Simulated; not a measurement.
# Refractive index and extinction of BeS

BeS in the cubic space group F4̄3m, a = 4.850 Å. The program computed the response with PBE, from independent transitions between the bands, on a mesh of 6 × 6 × 6 k-points, with Gaussian lines of 0.25 eV full width. The curves follow from the dielectric function.

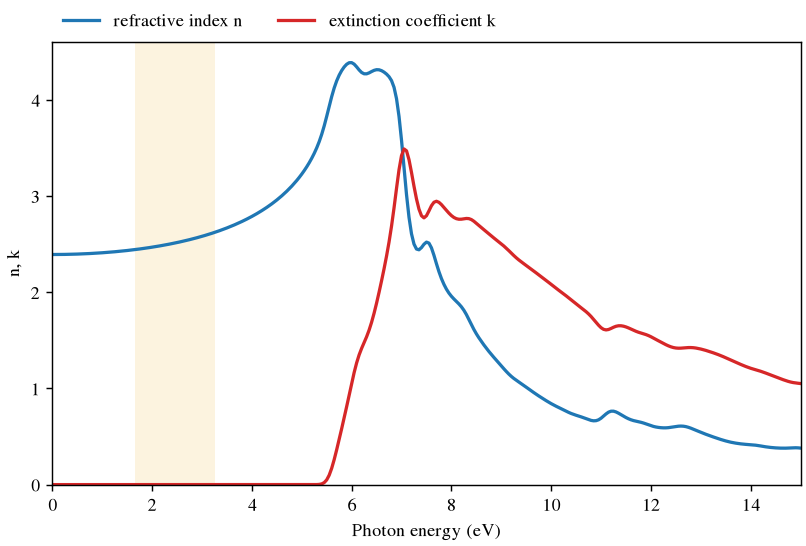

Far below the gap n is 2.39, and at 3 eV it has grown to 2.58. The smallest vertical gap on the mesh is 5.65 eV. n is largest at 6.0 eV, with 4.39. k, which sets how fast the wave dies away, is largest at 7.0 eV (3.49). Visible light is shaded.

Small bumps, above all near the onset, can be left over from the k-mesh. Excitons, which would raise the index near the gap, are left out. Local fields are left out too. The smallest gap of all, 3.11 eV on the mesh, is indirect; the weak absorption that sets in there needs phonons and is missing here. Since PBE tends to underestimate gaps, a measured index is probably lower.

The run (SCF and optical response, PBE, BeS, 2 atoms, k-mesh 8×8×8, cutoff 420 eV, dense mesh 6×6×6) took 1.6 s on 4 threads of Arm Neoverse V1, shared host.
